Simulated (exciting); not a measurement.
# The Ga K absorption edge of GaSe from the Bethe–Salpeter equation

GaSe in the trigonal space group R3m, with a = 3.774 Å and c = 26.114 Å. The absorbing Ga atom has one Ga at 2.44 Å and three Se at 2.47 Å as nearest neighbours. The all-electron program exciting solved the Bethe–Salpeter equation for the Ga K edge on LDA bands, with 37 empty bands on 3 × 3 × 3 k-points and a Lorentzian half width of 0.91 eV. The legend names which part of the interaction between the excited electron and the core hole is kept.

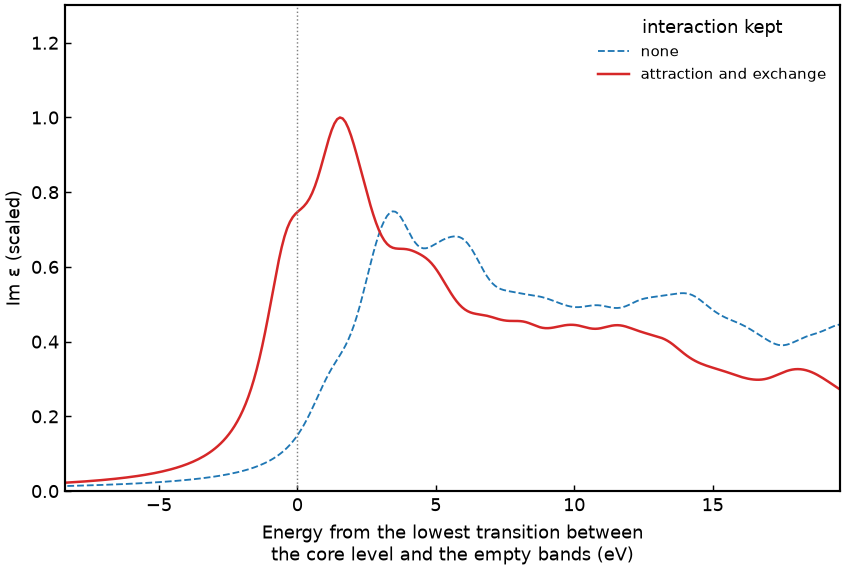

In the range drawn the curve without any interaction is highest at 3.5 eV, the one with the full interaction at 1.6 eV. Of the absorption drawn, the part below 3 eV rises from 14 to 36 %: the attraction between the electron and the hole moves weight down. The first bright line lies 1.0 eV below the plot's zero: there the electron is bound to the core hole, though the broadening merges the line with its neighbours. On 27 k-points such energies aren't converged. Leaving out the exchange part of the interaction changes the curve by at most 1 % of its height. Fine structure above the first lines is partly a ripple of the mesh. Absolute edge energies aren't given, since Kohn–Sham levels miss them by far. The crystal has two inequivalent Ga sites; this is one of them. The cell is a computed one, so distances may differ a little from measured ones.

Wall times of the underlying runs (exciting, LDA, LAPW, GaSe, 4 atoms, k-mesh 3×3×3), on shared hosts:

| run | empty bands | hardware | wall time |
| --- | --- | --- | --- |
| SCF | – | 4 MPI ranks of Arm Neoverse V2 | 46 s |
| core-level BSE, from stored matrix elements | 37 | 4 MPI ranks of Arm Neoverse V2 | 15 min |
| independent-particle core spectrum, from stored matrix elements | 37 | 4 threads of Arm Neoverse V2 | 3 s |
| core-level BSE without exchange, from stored matrix elements | 37 | 4 threads of Arm Neoverse V2 | 6 s |

Each time is that of one step. Some steps read the files of earlier runs, which need not all be listed here.
